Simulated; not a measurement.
# Single-point calculation of NiAgO2

The run: single-point calculation of NiAgO2 (P6₃/mmc, 8 atoms in the cell). Method and program: DFT PBEsol, scalar-relativistic, plane waves, PAW, spin-polarised.

The structure derives from a Materials Project entry. It belongs to a series of runs on one base structure; here: the database's cell and atoms. Figures and captions count atoms from 1; the log counts them from 0 in places.

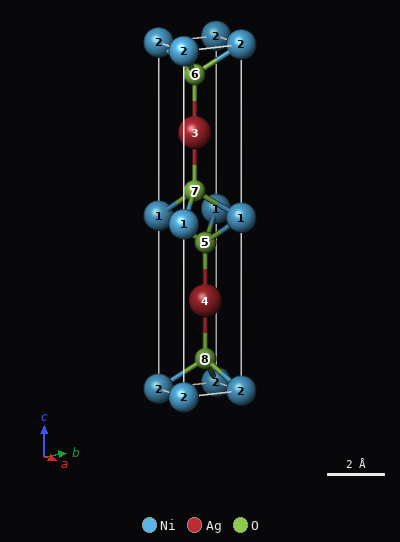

The input geometry (ball-and-stick view of the cell of the calculation, seen slightly off an axis; atoms are numbered from 1 in the order of the input). Near neighbours in the crystal (not all of them lie inside the picture): Ni has 6 O at 2.00 Å; Ag has 2 O at 2.07 Å; O has 1 Ag at 2.07 Å and 3 Ni at 2.00 Å.

### Input
```yaml
crystal:
  lattice:
    - [2.9991629743, 0.0, 0.0]
    - [-1.4995814871, 2.5973513258, 0.0]
    - [0.0, 0.0, 12.315127]
  atoms:
    - { symbol: Ni, position: [0.0, 0.0, 0.5], spin: 0.66 }
    - { symbol: Ni, position: [0.0, 0.0, 0.0], spin: 0.66 }
    - { symbol: Ag, position: [0.66666667, 0.33333333, 0.75] }
    - { symbol: Ag, position: [0.33333333, 0.66666667, 0.25] }
    - { symbol: O, position: [0.33333333, 0.66666667, 0.418062] }
    - { symbol: O, position: [0.66666667, 0.33333333, 0.918062] }
    - { symbol: O, position: [0.66666667, 0.33333333, 0.581938] }
    - { symbol: O, position: [0.33333333, 0.66666667, 0.081938] }
basis:
  ecutwfc: 420
kpoints:
  mp_grid: { grid: [12, 12, 4] }
hamiltonian:
  xc: pbesol
scf:
  occupations: { method: gaussian, width: 0.1 }
output:
  forces: true
  stress: true
  eigenvalues: true
  populations: true
magnetization:
  spin_polarized: true
```

Machine: 2 threads of Arm Neoverse V1, 24 GiB of memory available, shared host.

Launch command:
```bash
dft run input.yaml --threads 2 --pin off --max-ram 5120MiB --backend cpu --events-out ev --progress --plain --runs-dir out
```

### Output
```
Engine: dft, aarch64-unknown-linux-gnu
Pseudopotentials: kind: paw
Pseudopotential: Ni, paw, valence charge 18, recommended cutoff 420 eV (normal), Ni.paw
Pseudopotential: Ag, paw, valence charge 19, recommended cutoff 420 eV (normal), Ag.paw
Pseudopotential: O, paw, valence charge 6, recommended cutoff 420 eV (normal), O.paw
Functional definition: PBEsol
  exchange = pbesol_x
  correlation = pbesol_c
Crystal: 8 atoms, lattice volume = 95.933 Å³
Basis set: ecut = 420 eV, 1817 PW (Γ), exchange–correlation on 48×48×180 points (8 copies of the dense FFT grid, shifted against one another)
Bands: 60, of which v1, the nominal top of the filled ones, is band 49 counted from 1 (48 counted from 0)
Symmetry: 24 space group operations
Space group: P63/mmc (ITA 194), of the structure as read, at distance tolerance 4.6e-5 Å
Magnetic group: BNS 194.263 (UNI 1493), of the structure as read, at distance tolerance 4.6e-5 Å
k-points: 57 of 576
Non-local potential: Ni, projectors of the file, l = 0: 3, l = 1: 2, l = 2: 3, l = 3: 1
Non-local potential: Ag, projectors of the file, l = 0: 3, l = 1: 2, l = 2: 2, l = 3: 1
Non-local potential: O, projectors of the file, l = 0: 2, l = 1: 2, l = 2: 1
PAW form: soft (Blöchl's): semilocal exchange-correlation on the pseudo side does not see the compensation charge
PAW frozen core: Ni, regenerated for the run's functional, and the local potential with it (the file was generated under x = pbe(κ = 0.804, μ = 0.2195149727645171), c = pbe(β = 0.06672455060314922))
PAW frozen core: Ag, regenerated for the run's functional, and the local potential with it (the file was generated under x = pbe(κ = 0.804, μ = 0.2195149727645171), c = pbe(β = 0.06672455060314922))
PAW frozen core: O, regenerated for the run's functional, and the local potential with it (the file was generated under x = pbe(κ = 0.804, μ = 0.2195149727645171), c = pbe(β = 0.06672455060314922))
PAW one-centre angular grid: Ni, 590 points (default); XC on 64 Gauss nodes
PAW one-centre angular grid: Ag, 590 points (default); XC on 64 Gauss nodes
PAW one-centre angular grid: O, 110 points (default); XC on 64 Gauss nodes
Initial density: superposition of atomic densities (chi_scale 0.1, normalization cell, long waves kept (reshape's long-wave potential 0.63 eV rms))
Starting moments: Σ|m| = 1.32 μB on 2 of 8 sites
Initial wavefunctions: pseudopotential atomic-orbital guess
Functional: x = pbesol(κ = 0.804, μ = 0.12345679012345678), c = pbesol(β = 0.046)
SCF iter   1: F=—  HF=-28892.544007 eV  |F-HF|=—  |Δ(HF+E_count)|=         —  Δρ=8.89e-2 (↑5.76e-2 ↓8.89e-2)  dr2=1.66e1  dr2_m=8.28e-1  M=0.427 μB ∫|m|=0.433 μB  β_m=0.30  ethr=3.10e-3  ⟨swp⟩=5.6  Hψ=22207  notcnv=0  defer=47
Mixer restart at iter 1: flushing history
preconditioner: auto → Kerker (q_TF=auto, 2.738 Å⁻¹)  [metal: Δε(μ)=0.010 eV  Ē_g=10.865 eV  σ=0.100 eV  W_gap=0.06  n_scr=40 (ndim 8)  ℏωp=30.8 eV  f_vac=0.002  D(μ)=4.43/eV (n_scr^D=52)]
spin=Collinear: Kerker preconditioning applied to the charge; magnetization (m = ρ↑ − ρ↓) channel mixes plain (no charge-response kernel on spin).
SCF iter   2: F=—  HF=-28892.134262 eV  |F-HF|=—  |Δ(HF+E_count)|=   4.10e-1  Δρ=3.69e-2 (↑2.80e-2 ↓3.69e-2)  dr2=3.87e0  dr2_m=1.33e-1  M=0.761 μB ∫|m|=0.765 μB  β_m=0.38  ethr=3.10e-3  ⟨swp⟩=2.9  Hψ=12292  notcnv=0  defer=540
SCF iter   3: F=—  HF=-28892.090505 eV  |F-HF|=—  |Δ(HF+E_count)|=   4.38e-2  Δρ=1.96e-2 (↑1.96e-2 ↓1.91e-2)  dr2=1.21e0  dr2_m=8.09e-2  M=1.216 μB ∫|m|=1.222 μB  β_m=0.45  ethr=3.10e-3  ⟨swp⟩=2.1  Hψ=8210  notcnv=0  defer=518
SCF iter   4: F=—  HF=-28892.272093 eV  |F-HF|=—  |Δ(HF+E_count)|=   1.82e-1  Δρ=1.89e-2 (↑1.58e-2 ↓1.89e-2)  dr2=4.05e-1  dr2_m=2.11e-1  M=1.581 μB ∫|m|=1.592 μB  β_m=0.54  ethr=1.24e-3  ⟨swp⟩=2.0  Hψ=8788  notcnv=0  defer=532
SCF iter   5: F=—  HF=-28892.228371 eV  |F-HF|=—  |Δ(HF+E_count)|=   4.37e-2  Δρ=7.64e-3 (↑7.64e-3 ↓6.11e-3)  dr2=9.69e-2  dr2_m=3.04e-2  M=1.804 μB ∫|m|=1.838 μB  β_m=0.73  ethr=4.13e-4  ⟨swp⟩=2.2  Hψ=8340  notcnv=0  defer=490
SCF iter   6: F=—  HF=-28892.208642 eV  |F-HF|=—  |Δ(HF+E_count)|=   1.97e-2  Δρ=3.41e-3 (↑3.41e-3 ↓1.34e-3)  dr2=2.98e-2  dr2_m=2.57e-3  M=1.883 μB ∫|m|=1.941 μB  β_m=0.86  ethr=9.89e-5  ⟨swp⟩=2.5  Hψ=11247  notcnv=0  defer=503
SCF iter   7: F=—  HF=-28892.205369 eV  |F-HF|=—  |Δ(HF+E_count)|=   3.27e-3  Δρ=8.22e-4 (↑8.22e-4 ↓6.66e-4)  dr2=1.50e-3  dr2_m=3.12e-5  M=1.867 μB ∫|m|=1.931 μB  β_m=0.93  ethr=3.04e-5  ⟨swp⟩=1.6  Hψ=7327  notcnv=0  defer=503
SCF iter   8: F=—  HF=-28892.205311 eV  |F-HF|=—  |Δ(HF+E_count)|=   5.79e-5  Δρ=7.77e-4 (↑3.37e-4 ↓7.77e-4)  dr2=7.17e-4  dr2_m=4.76e-5  M=1.867 μB ∫|m|=1.931 μB  β_m=0.95  ethr=1.53e-6  ⟨swp⟩=2.1  Hψ=11360  notcnv=0  defer=489
SCF iter   9: F=—  HF=-28892.205190 eV  |F-HF|=—  |Δ(HF+E_count)|=   1.21e-4  Δρ=9.63e-5 (↑9.63e-5 ↓7.85e-5)  dr2=2.44e-5  dr2_m=1.44e-6  M=1.868 μB ∫|m|=1.931 μB  β_m=0.86  ethr=7.32e-7  ⟨swp⟩=2.7  Hψ=11487  notcnv=0  defer=489
SCF iter  10: F=—  HF=-28892.204792 eV  |F-HF|=—  |Δ(HF+E_count)|=   3.99e-4  Δρ=9.35e-5 (↑7.22e-5 ↓9.35e-5)  dr2=2.13e-5  dr2_m=1.55e-7  M=1.868 μB ∫|m|=1.932 μB  β_m=0.81  ethr=2.49e-8  ⟨swp⟩=2.0  Hψ=10630  notcnv=0  defer=489
SCF iter  11: F=—  HF=-28892.204791 eV  |F-HF|=—  |Δ(HF+E_count)|=   6.34e-7  Δρ=2.99e-5 (↑1.76e-5 ↓2.99e-5)  dr2=2.57e-6  dr2_m=5.49e-8  M=1.868 μB ∫|m|=1.932 μB  β_m=0.91  ethr=2.17e-8  ⟨swp⟩=2.1  Hψ=7680  notcnv=0  defer=489
SCF iter  12: F=—  HF=-28892.204791 eV  |F-HF|=—  |Δ(HF+E_count)|=   4.79e-8  Δρ=8.01e-6 (↑8.01e-6 ↓7.57e-6)  dr2=1.21e-7  dr2_m=3.39e-8  M=1.868 μB ∫|m|=1.932 μB  β_m=0.91  ethr=2.63e-9  ⟨swp⟩=2.0  Hψ=7981  notcnv=0  defer=489
SCF iter  13: F=—  HF=-28892.204791 eV  |F-HF|=—  |Δ(HF+E_count)|=   4.96e-8  Δρ=5.68e-6 (↑3.80e-6 ↓5.68e-6)  dr2=6.21e-8  dr2_m=1.27e-9  M=1.868 μB ∫|m|=1.932 μB  β_m=0.96  ethr=1.24e-10  ⟨swp⟩=2.0  Hψ=10246  notcnv=0  defer=489
SCF iter  14: F=-28892.204791 eV  HF=-28892.204791 eV  |F-HF|=1.53e-10  |Δ(HF+E_count)|=   2.77e-9  Δρ=7.80e-7 (↑5.89e-7 ↓7.80e-7)  dr2=1.63e-9  dr2_m=3.37e-11  M=1.868 μB ∫|m|=1.932 μB  ethr=6.34e-11  ⟨swp⟩=8.9  Hψ=26372  notcnv=0
SCF 1 converged in 14 iterations: F = -28892.204791 eV  dr2 = 1.63e-9
  greatest PAW one-centre occupation: 1.001 electrons in one spin orbital (limit 2), on the Ag atom at site 3 (counted from 0), in its partial waves of l = 0
```

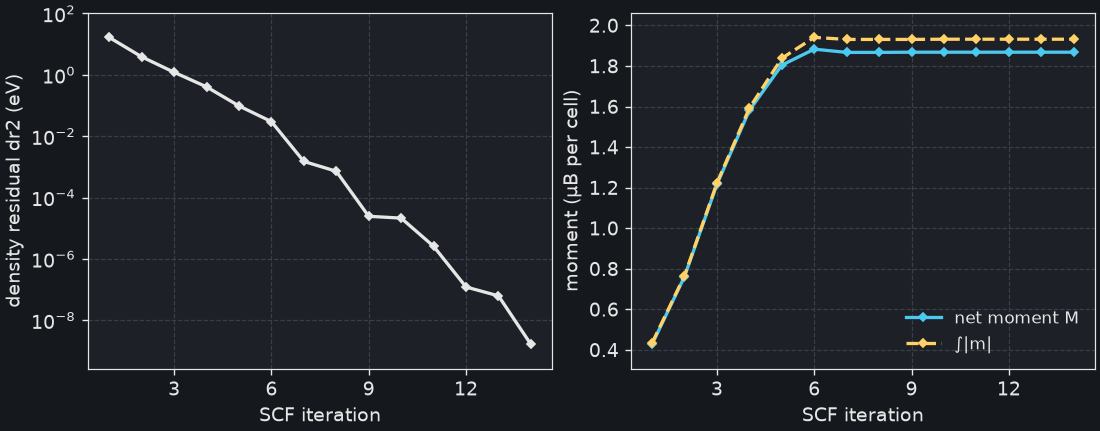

Convergence of the self-consistent field: density residual dr2 and magnetic moment against the SCF iteration. The residual falls at every step. The net moment goes from 0.4 to 1.9 μB per cell.

```
WARN: an SCF from antiferromagnetic starting moments (-0.73, 0.73, 0.00, 0.00, 0.00, 0.00, 0.00, 0.00 Bohr magnetons, atom by atom) was not made, by what the run has read of turns of its moments that order reads lower: the deck asks for what bars it, or types moments that do (magnetization.spin_polarized, in the input reference, names some of the keys), or the run goes by scf.lower_state_search: light, the default, which as a rule tries one only behind a close that has lost an order of both signs, or on which an open d or half-filled 4f shell of a PAW file has lost a moment that was set nearer to Hund's than to what is left; or, under a Hubbard U, one that names an f shell that the input leaves bare beside given moments, or a larger moment for a shell of low spin that is given one. standard, with a start from the atoms, tries one behind each close (in a relaxation, ahead of its steps or at their end). To set out from that order, type those moments (crystal.atoms[].spin; where shells were raised to Hund's moment, beside crystal.symmetry.detect: false) under scf.lower_state_search: light. The bands of the close that named these starting moments, or of the one ahead of a search that led to it (under cold or Methfessel-Paxton smearing those of the Gaussian ahead of it) read a cost of -6.09 meV for the turn to them, carried on from a small turn (-6.09 by the pairs of d shells alone)
SCF converged after 14 iterations
Magnetization: 1.8681 μB (49.9341 up, 48.0659 down)
Absolute magnetization: 1.9337 μB (∫|ρ↑−ρ↓|, with the PAW one-centre terms)
Spin contamination: 0.0556 ħ² per cell (⟨S²⟩ above its minimum at these occupations)
Per-site moments (μB) at R_I (Å): [(0.7376284204615208, 0.8267062252991563), (0.73762842046152, 0.8267062252991562), (-0.005335359524275379, 0.8537532604730249), (-0.005335359524275411, 0.8537532604730249), (0.0713349285302443, 0.8267062252991565), (0.0713349285302446, 0.8267062252991562), (0.07133492853024455, 0.8267062252991563), (0.07133492853024449, 0.8267062252991565)]
Free energy (F): -28892.204791 eV
Harris-Foulkes:  -28892.204791 eV  (|F-HF|=1.53e-10)
Internal energy: -28892.184627 eV  (E = F + TS)
E sigma→0 (E₀):  -28892.194709 eV
Entropy (-TS):   -0.020164 eV (-2.521 meV/atom)
Fermi energy:    11.735968 eV
--- Per-component energies (eV) ---
  E_band       = -1417.272671
  E_kinetic    = 2291.901934
  E_local      = -14853.489080  (includes V_loc(G=0)·N_el)
  E_nonlocal   = 1631.595599
  E_hartree    = 6278.793472
  E_xc         = -818.464458
  E_vxc        = -1049.152038  (∫ρ·V_xc dr)
  E_paw        = -11459.383458  (= ΣΔE_a)
  E_vpaw       = -1995.726036  (= ΣTr[D̂ρ^β])
  E_aug_tail   = 0.011487  (compensation charges beyond the density's cutoff)
  E_ewald      = -11964.331331
  E_core_change = 1.181207  (= ΣΔE_core)
  E_smearing   = -0.020164  (= −TS)
  E_closure    = -0.000000  (closes the sum)
  Σ components = -28892.204791   (vs F -28892.204791, Δ=0.00e0)
--- Forces (eV/Å), atoms counted from 1 ---
  atom   1  Ni     0.00000000     0.00000000     0.00000000
  atom   2  Ni     0.00000000     0.00000000    -0.00000000
  atom   3  Ag     0.00000000    -0.00000000    -0.00000000
  atom   4  Ag    -0.00000000     0.00000000     0.00000000
  atom   5  O     -0.00000000     0.00000000     0.92718041
  atom   6  O      0.00000000    -0.00000000     0.92718041
  atom   7  O      0.00000000    -0.00000000    -0.92718041
  atom   8  O     -0.00000000     0.00000000    -0.92718041
  max |Σ_I F_I| component: 4.63e-18 eV/Å
--- Stress (GPa, compression-positive) ---
      -12.338071      -0.000000       0.000000
        0.000000     -12.338071       0.000000
        0.000000       0.000000     -10.377806
  P = ⅓ Tr σ = -11.6846 GPa (-116.846 kbar)
--- Band table (eV; the first three rows and the last of 114) ---
  k-point 0 ↑: bands = ["-92.3309", "-92.3309", "-79.8219", "-79.8219", "-52.8796", "-52.8796", "-52.8796", "-52.8796", "-52.7423", "-52.7423", "-43.3915", "-43.3915", "-43.2560", "-43.2560", "-43.2560", "-43.2560", "-7.8674", "-7.7416", "-6.5938", "-6.4035", "4.0920", "5.3122", "6.0493", "6.2321", "6.2321", "6.2643", "6.3727", "6.3727", "6.5352", "7.6108", "7.6108", "7.6122", "7.6122", "7.8559", "7.8559", "8.3642", "8.4349", "8.4349", "9.4121", "9.4121", "9.4869", "9.4869", "9.4884", "9.4884", "9.9169", "10.0575", "10.0575", "10.3462", "12.1734", "12.1734", "12.3835", "12.3835", "12.9591", "14.3761", "15.8691", "17.4223", "19.1320", "20.0240", "22.2175", "22.9883"]
  k-point 1 ↑: bands = ["-92.3309", "-92.3309", "-79.8219", "-79.8219", "-52.8796", "-52.8796", "-52.8796", "-52.8796", "-52.7423", "-52.7423", "-43.3915", "-43.3915", "-43.2560", "-43.2560", "-43.2560", "-43.2560", "-7.8509", "-7.7623", "-6.5637", "-6.4296", "4.2024", "4.9749", "6.2028", "6.2500", "6.2500", "6.2635", "6.3489", "6.3489", "6.8021", "7.6109", "7.6109", "7.6120", "7.6120", "7.9257", "7.9257", "8.0699", "8.3224", "8.3224", "9.4847", "9.4847", "9.4880", "9.4880", "9.5361", "9.5361", "9.9773", "9.9773", "10.0436", "10.3191", "12.2079", "12.2079", "12.3560", "12.3560", "13.1112", "14.0610", "16.1945", "17.2347", "19.2541", "19.8709", "22.3608", "22.8970"]
  k-point 2 ↑: bands = ["-92.3309", "-92.3309", "-79.8219", "-79.8219", "-52.8796", "-52.8796", "-52.8796", "-52.8796", "-52.7423", "-52.7423", "-43.3915", "-43.3915", "-43.2560", "-43.2560", "-43.2560", "-43.2560", "-7.8087", "-7.8087", "-6.4947", "-6.4947", "4.5170", "4.5170", "6.2556", "6.2556", "6.2967", "6.2967", "6.2967", "6.2967", "7.4435", "7.4435", "7.6114", "7.6114", "7.6114", "7.6114", "8.1063", "8.1063", "8.1063", "8.1063", "9.4869", "9.4869", "9.4869", "9.4869", "9.7735", "9.7735", "9.7735", "9.7735", "10.2225", "10.2225", "12.2857", "12.2857", "12.2857", "12.2857", "13.5254", "13.5254", "16.7645", "16.7645", "19.5481", "19.5481", "22.6532", "22.6532"]
  k-point 56 ↓: bands = ["-91.3637", "-91.3637", "-79.8203", "-79.8203", "-51.9375", "-51.9375", "-51.9375", "-51.9375", "-51.8335", "-51.8335", "-43.3941", "-43.3941", "-43.3138", "-43.3138", "-43.3138", "-43.3138", "-6.4311", "-6.4311", "-6.2773", "-6.2773", "5.2618", "5.2618", "5.8360", "5.8360", "6.0850", "6.0850", "6.1761", "6.1761", "7.0332", "7.0332", "7.5490", "7.5490", "7.8804", "7.8804", "7.9127", "7.9127", "8.2809", "8.2809", "9.0056", "9.0056", "9.9467", "9.9467", "10.2300", "10.2300", "10.6955", "10.6955", "11.1011", "11.1011", "12.4125", "12.4125", "12.6756", "12.6756", "17.3973", "17.3973", "17.4767", "17.4767", "19.7404", "19.7404", "22.4431", "22.4431"]
--- Löwdin populations: 8 sites ---
  site symbol       q [e]    m [muB]
     0     Ni     16.8473     0.7093
     1     Ni     16.8473     0.7093
     2     Ag     18.4343     0.0102
     3     Ag     18.4343     0.0102
     4      O      6.7622     0.1027
     5      O      6.7622     0.1027
     6      O      6.7622     0.1027
     7      O      6.7622     0.1027
  spilling = 0.003958 (of n_electrons = 98.000000)
```

### File populations.tsv
```
# site	symbol	l	j	q_up	q_dn
# orbitals = lowdin
# n_electrons = 98.000000
# spilling = 0.003958
0	Ni	0_3S	-	0.998690	0.998722
0	Ni	0_4S	-	0.244676	0.245684
0	Ni	1_3P	-	2.999359	2.999223
0	Ni	2_3D	-	4.535561	3.825372
1	Ni	0_3S	-	0.998690	0.998722
1	Ni	0_4S	-	0.244676	0.245684
1	Ni	1_3P	-	2.999359	2.999223
1	Ni	2_3D	-	4.535561	3.825372
2	Ag	0_4S	-	0.996864	0.996853
2	Ag	0_5S	-	0.390819	0.370445
2	Ag	1_4P	-	2.998598	2.998241
2	Ag	2_4D	-	4.835987	4.846519
3	Ag	0_4S	-	0.996864	0.996853
3	Ag	0_5S	-	0.390819	0.370445
3	Ag	1_4P	-	2.998598	2.998241
3	Ag	2_4D	-	4.835987	4.846519
4	O	0_2S	-	0.937838	0.918820
4	O	1_2P	-	2.494650	2.410924
5	O	0_2S	-	0.937838	0.918820
5	O	1_2P	-	2.494650	2.410924
6	O	0_2S	-	0.937838	0.918820
6	O	1_2P	-	2.494650	2.410924
7	O	0_2S	-	0.937838	0.918820
7	O	1_2P	-	2.494650	2.410924
```

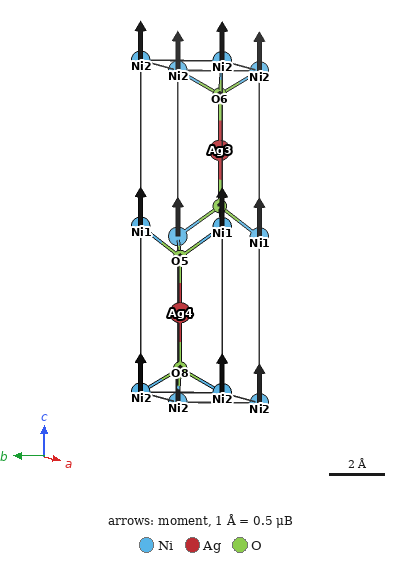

Magnetic moments of the sites as black arrows (ball-and-stick view of the cell of the calculation, seen at an oblique angle; atoms are numbered from 1 in the order of the input); small moments hardly show. The run is collinear, so the axis drawn is arbitrary. Site moments: Ni1, Ni2 (0.74 μB); all 4 O atoms (0.07 μB). They are counted near the atoms and needn't add up to the moment of the cell.

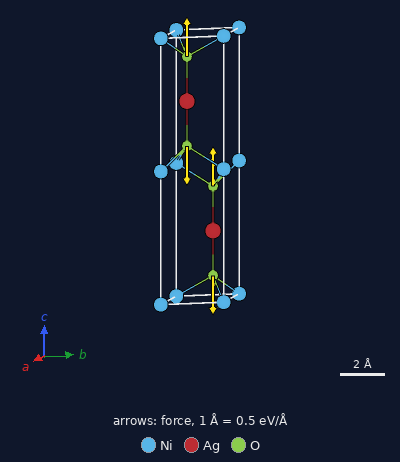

Forces on the atoms as yellow arrows (ball-and-stick view of the cell of the calculation, seen slightly off an axis). The largest act on all 4 O atoms (0.93 eV/Å). Atoms are counted from 1 in the order of the input and aren't labelled in the picture. The geometry is not a stationary point of this energy.

### Key numbers

```tsv
quantity	value
outcome	converged
space group (tolerance 0.01 Å)	P6₃/mmc (194)
electrons treated	98
free energy	−28892.2048 eV
Fermi energy	11.736 eV
gap on the k-point mesh	none (metallic)
net moment of the cell	1.87 μB
integrated absolute moment	1.93 μB
pressure	−11.68 GPa
largest force (length of the vector)	0.927 eV/Å
wall time	36 s (CPU time 69 s)
peak memory	0.73 GiB
```

### Notes

The electronic state found may not be the lowest one. Warnings of the run: another magnetic order may lie lower. The cell is under a tension of 11.7 GPa at this level, so it is not at its equilibrium volume.
